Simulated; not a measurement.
**GaP: single-point calculation**

System: GaP (P6₃mc, 4 atoms in the cell).
Method: DFT PBEsol, scalar-relativistic, plane waves, PAW, no spin polarisation.

The structure derives from a Materials Project entry. Figures and captions count atoms from 1; the log counts them from 0 in places.

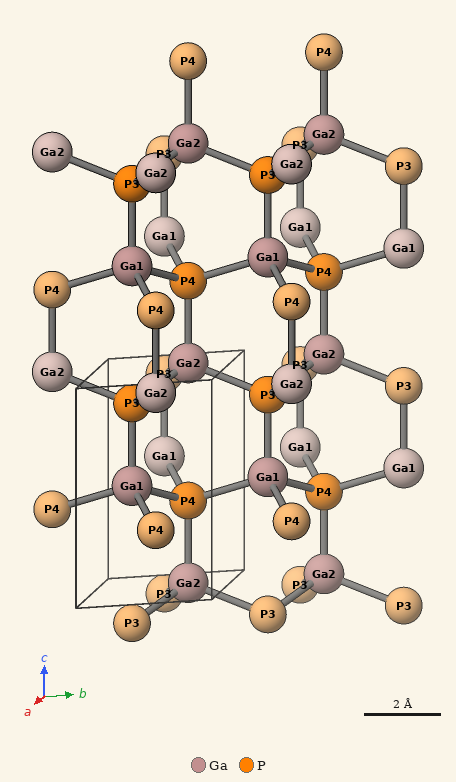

Fig. 1: The structure as given in the input (ball-and-stick view of the cell of the calculation, repeated 1 × 2 × 2, seen slightly off an axis; neighbours outside the cell are drawn fainter; atoms are numbered from 1 in the order of the input). Near neighbours in the crystal (not all of them lie inside the picture): Ga has 4 P at 2.22 to 2.29 Å; P has 4 Ga at 2.22 to 2.29 Å.

**Input file**
```yaml
crystal:
  lattice:
    - [3.7466, 0.0, 0.0]
    - [-1.8733, 3.2446507778, 0.0]
    - [0.0, 0.0, 5.9392]
  atoms:
    - { symbol: Ga, position: [0.6666666667, 0.3333333333, 0.5000601198] }
    - { symbol: Ga, position: [0.3333333333, 0.6666666667, 6.01198e-05] }
    - { symbol: P, position: [0.6666666667, 0.3333333333, 0.8739398802] }
    - { symbol: P, position: [0.3333333333, 0.6666666667, 0.3739398802] }
basis:
  ecutwfc: 420
kpoints:
  mp_grid: { grid: [9, 9, 4] }
hamiltonian:
  xc: pbesol
scf:
  occupations: { method: gaussian, width: 0.05 }
output:
  forces: true
  stress: true
  eigenvalues: true
  write_density: true
  write_potential: true
  elf: true
  volumetric_format: npy
```

Run on 1 thread of Intel Xeon (Granite Rapids), 32 GiB of memory available, shared host.

Launch command:
```bash
dft run input.yaml --threads 1 --pin off --max-ram 2048MiB --backend cpu --events-out ev --progress --plain --runs-dir out
```

**Log**
```
Engine: dft, x86_64-unknown-linux-gnu
Pseudopotentials: kind: paw
Pseudopotential: Ga, paw, valence charge 13, recommended cutoff 420 eV (normal), Ga.paw
Pseudopotential: P, paw, valence charge 5, recommended cutoff 420 eV (normal), P.paw
Functional definition: PBEsol
  exchange = pbesol_x
  correlation = pbesol_c
Crystal: 4 atoms, lattice volume = 72.199 Å³
Basis set: ecut = 420 eV, 1411 PW (Γ), exchange–correlation on 54×54×80 points (8 copies of the dense FFT grid, shifted against one another)
Bands: 22, of which v1, the nominal top of the filled ones, is band 18 counted from 1 (17 counted from 0)
Symmetry: 12 space group operations
Space group: P63mc (ITA 186), of the structure as read, at distance tolerance 4.2e-5 Å
k-points: 36 of 324 (time reversal used)
Non-local potential: Ga, projectors of the file, l = 0: 2, l = 1: 2, l = 2: 3, l = 3: 1
Non-local potential: P, projectors of the file, l = 0: 2, l = 1: 2, l = 2: 2
PAW form: soft (Blöchl's): semilocal exchange-correlation on the pseudo side does not see the compensation charge
PAW frozen core: Ga, regenerated for the run's functional, and the local potential with it (the file was generated under x = pbe(κ = 0.804, μ = 0.2195149727645171), c = pbe(β = 0.06672455060314922))
PAW frozen core: P, regenerated for the run's functional, and the local potential with it (the file was generated under x = pbe(κ = 0.804, μ = 0.2195149727645171), c = pbe(β = 0.06672455060314922))
PAW one-centre angular grid: Ga, 590 points (default); XC on 64 Gauss nodes
PAW one-centre angular grid: P, 110 points (default); XC on 64 Gauss nodes
Initial density: superposition of atomic densities (neutral atoms: chi_scale 0, normalization atom), corrected by the library's trained network
Initial wavefunctions: pseudopotential atomic-orbital guess
Functional: x = pbesol(κ = 0.804, μ = 0.12345679012345678), c = pbesol(β = 0.046)
SCF iter   1: F=—  HF=-8967.752711 eV  |F-HF|=—  |Δ(HF+E_count)|=         —  Δρ=4.99e-3  dr2=2.11e-2  ethr=1.77e-3  ⟨swp⟩=6.3  Hψ=3920  notcnv=0
preconditioner: auto → Resta (q_TF=auto, 2.430 Å⁻¹)  ε∞=4.4  [insulator: Δε(μ)=1.036 eV  Ē_g=14.246 eV  σ=0.050 eV  W_gap=1.00  n_scr=22 (ndim 8)  ℏωp=26.2 eV  f_vac=0.014  D(μ)=0.00/eV (n_scr^D=0)  ε∞_Penn≈4.4]
SCF iter   2: F=—  HF=-8967.746901 eV  |F-HF|=—  |Δ(HF+E_count)|=   5.81e-3  Δρ=2.05e-3  dr2=4.29e-3  ethr=5.86e-5  ⟨swp⟩=2.9  Hψ=1805  notcnv=0
SCF iter   3: F=—  HF=-8967.745795 eV  |F-HF|=—  |Δ(HF+E_count)|=   1.11e-3  Δρ=6.04e-4  dr2=2.60e-4  ethr=1.19e-5  ⟨swp⟩=2.0  Hψ=1088  notcnv=0
SCF iter   4: F=—  HF=-8967.745676 eV  |F-HF|=—  |Δ(HF+E_count)|=   1.19e-4  Δρ=2.57e-4  dr2=5.66e-5  ethr=7.23e-7  ⟨swp⟩=2.1  Hψ=1422  notcnv=0
SCF iter   5: F=—  HF=-8967.745697 eV  |F-HF|=—  |Δ(HF+E_count)|=   2.08e-5  Δρ=5.32e-5  dr2=2.10e-6  ethr=1.57e-7  ⟨swp⟩=3.0  Hψ=1476  notcnv=0
SCF iter   6: F=—  HF=-8967.745699 eV  |F-HF|=—  |Δ(HF+E_count)|=   1.72e-6  Δρ=1.37e-5  dr2=1.44e-7  ethr=5.84e-9  ⟨swp⟩=2.0  Hψ=1368  notcnv=0
SCF iter   7: F=-8967.745699 eV  HF=-8967.745699 eV  |F-HF|=5.76e-9  |Δ(HF+E_count)|=   2.38e-7  Δρ=2.20e-6  dr2=4.06e-9  ethr=2.78e-10  ⟨swp⟩=10.5  Hψ=5657  notcnv=0
SCF 1 converged in 7 iterations: F = -8967.745699 eV  dr2 = 4.06e-9
  greatest PAW one-centre occupation: 0.994 electrons in one spin orbital (limit 2), on the Ga atom at site 0 (counted from 0), in its partial waves of l = 2
SCF converged after 7 iterations
Free energy (F): -8967.745699 eV
Harris-Foulkes:  -8967.745699 eV  (|F-HF|=5.76e-9)
Internal energy: -8967.745699 eV  (E = F + TS)
E sigma→0 (E₀):  -8967.745699 eV
Fermi energy:    9.162765 eV
--- Per-component energies (eV) ---
  E_band       = -76.964804
  E_kinetic    = 380.191598
  E_local      = -4255.622321  (includes V_loc(G=0)·N_el)
  E_nonlocal   = 920.301383
  E_hartree    = 1977.858934
  E_xc         = -263.488040
  E_vxc        = -243.342110  (∫ρ·V_xc dr)
  E_paw        = -5005.498130  (= ΣΔE_a)
  E_vpaw       = -834.210671  (= ΣTr[D̂ρ^β])
  E_aug_tail   = -0.000248  (compensation charges beyond the density's cutoff)
  E_ewald      = -2723.307023
  E_core_change = 1.818148  (= ΣΔE_core)
  E_smearing   = -0.000000  (= −TS)
  E_closure    = -0.000000  (closes the sum)
  Σ components = -8967.745699   (vs F -8967.745699, Δ=0.00e0)
--- Forces (eV/Å), atoms counted from 1 ---
  atom   1  Ga     0.00000000    -0.00000000    -0.58067007
  atom   2  Ga    -0.00000000     0.00000000    -0.58067007
  atom   3  P     -0.00000000    -0.00000000     0.58066994
  atom   4  P      0.00000000     0.00000000     0.58066994
  max |Σ_I F_I| component: 2.53e-7 eV/Å
--- Stress (GPa, compression-positive) ---
        8.085438       0.000000       0.000000
       -0.000000       8.085438       0.000000
        0.000000       0.000000      19.532945
  P = ⅓ Tr σ = 11.9013 GPa (119.013 kbar)
--- Band table (eV; the first three rows and the last of 36) ---
  k-point 0: bands = ["-6.4343", "-6.2959", "-6.2644", "-6.2644", "-6.2401", "-6.2401", "-6.1565", "-6.1565", "-6.1219", "-6.1219", "-4.9307", "-2.1919", "1.0666", "6.9649", "6.9649", "8.5159", "8.6174", "8.6174", "9.7866", "11.4714", "11.9280", "11.9280"]
  k-point 1: bands = ["-6.4163", "-6.3198", "-6.2622", "-6.2622", "-6.2449", "-6.2449", "-6.1502", "-6.1502", "-6.1258", "-6.1258", "-4.6813", "-2.9188", "2.2100", "6.9345", "7.1530", "7.1530", "8.2964", "8.2964", "10.0257", "11.7200", "12.1655", "12.1655"]
  k-point 2: bands = ["-6.3706", "-6.3706", "-6.2548", "-6.2548", "-6.2548", "-6.2548", "-6.1368", "-6.1368", "-6.1368", "-6.1368", "-3.9672", "-3.9672", "4.4557", "4.4557", "7.6639", "7.6639", "7.6639", "7.6639", "10.7358", "10.7358", "12.8086", "12.8086"]
  k-point 35: bands = ["-6.4177", "-6.4177", "-6.2277", "-6.2277", "-6.2169", "-6.2169", "-6.1449", "-6.1449", "-6.1448", "-6.1448", "-1.6443", "-1.6443", "1.2867", "1.2867", "4.0053", "4.0053", "6.7593", "6.7593", "11.3765", "11.3765", "13.4848", "13.4848"]
```

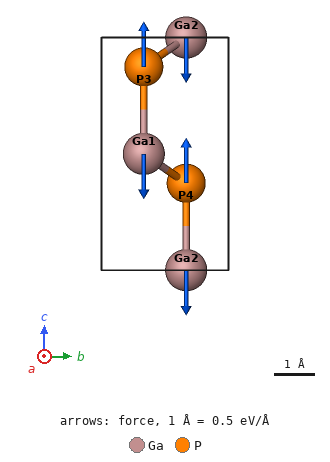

Fig. 2: Forces on the atoms as blue arrows (ball-and-stick view of the cell of the calculation, along the a axis; atoms are numbered from 1 in the order of the input). The largest act on Ga1, Ga2 (0.58 eV/Å); P3, P4 (0.58 eV/Å). The geometry is not a stationary point of this energy.

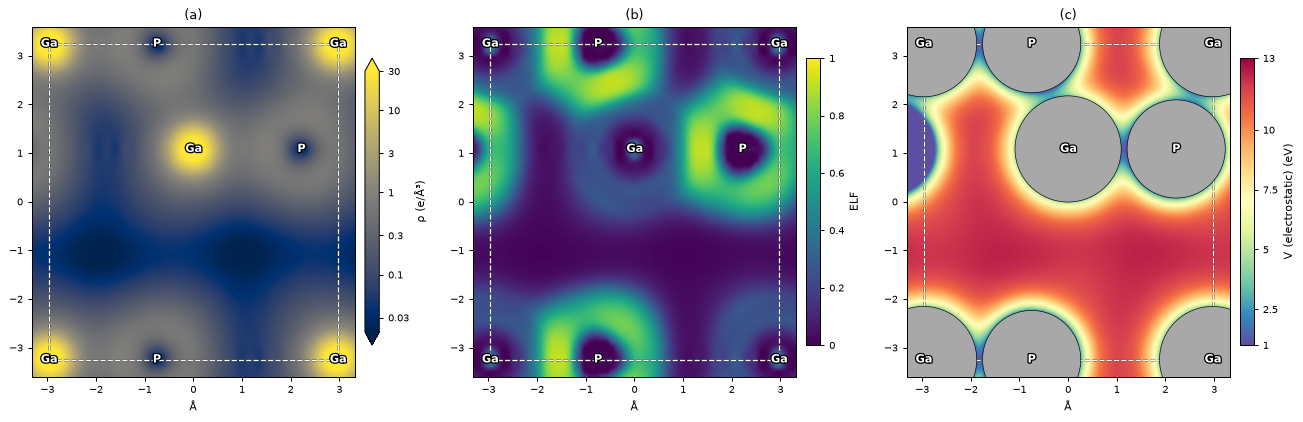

Fig. 3: (a) valence charge density (pseudo); (b) electron localisation function; (c) electrostatic potential energy of an electron on the (110) plane of the conventional cell. Grey discs, where drawn, cover atomic cores. Atoms in the plane: Ga and P. Ga–P (2.22 Å): the density is about 0.68 e/Å³ at the midpoint; the ELF is about 0.75 at the midpoint. Ga–P (2.29 Å): ρ is about 0.61 e/Å³ halfway; the ELF is about 0.75 at the midpoint. Away from the nuclei the density in this plane falls to 0.02 e/Å³ at its lowest. Outside the cores the potential energy rises away from the atoms and is highest about 2.3 Å from the nearest atoms; outside the discs it spans about 11 eV, and its zero is arbitrary. Core electrons are frozen (PAW), so the fields are smoothed inside the atomic spheres.

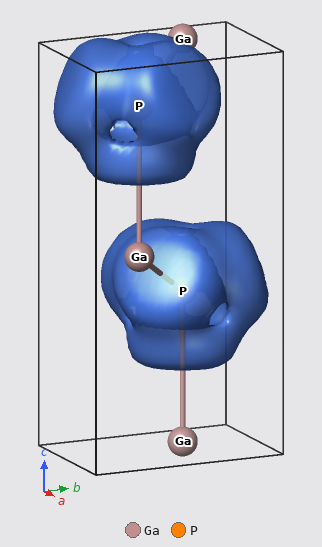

Fig. 4: Isosurface of the electron localisation function at 0.7 (blue), seen slightly off an axis. Core shells and regions of very low density are left out. Sticks mark near contacts. The outline is the cell set on symmetry axes. Values along the shortest contacts: Ga–P (2.22 Å): the ELF is about 0.75 at the midpoint. Ga–P (2.29 Å): the ELF is about 0.75 at the midpoint.

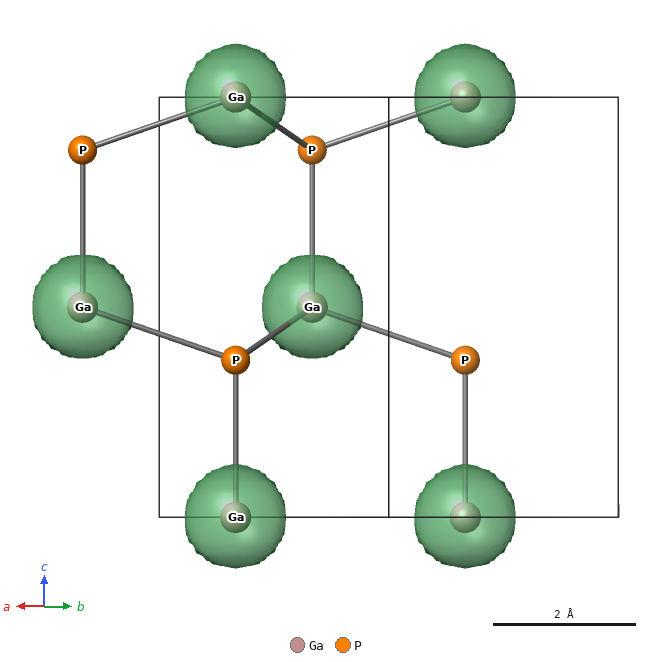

Fig. 5: Isosurface of the valence electron density at 1 e/Å³ (green), seen along [110]. Sticks mark near contacts. The outline is the cell set on symmetry axes. At this value the density breaks into separate islands; it holds about 50 % of the electrons treated as valence (semicore included). It is pinched off along the Ga–P (2.22 Å) and Ga–P (2.29 Å) contacts. On the grid the lowest density along these lines, outside the cores, is 0.68 e/Å³ (Ga–P, 2.22 Å) and 0.59 e/Å³ (Ga–P, 2.29 Å).

**Key numbers**

- outcome: converged
- space group (tolerance 0.01 Å): P6₃mc (186)
- electrons treated: 36
- free energy: −8967.7457 eV
- Fermi energy: 9.163 eV
- gap on the k-point mesh: 1.09 eV
- pressure: 11.90 GPa
- largest force (length of the vector): 0.581 eV/Å
- wall time: 3.4 s
- peak memory: 0.36 GiB
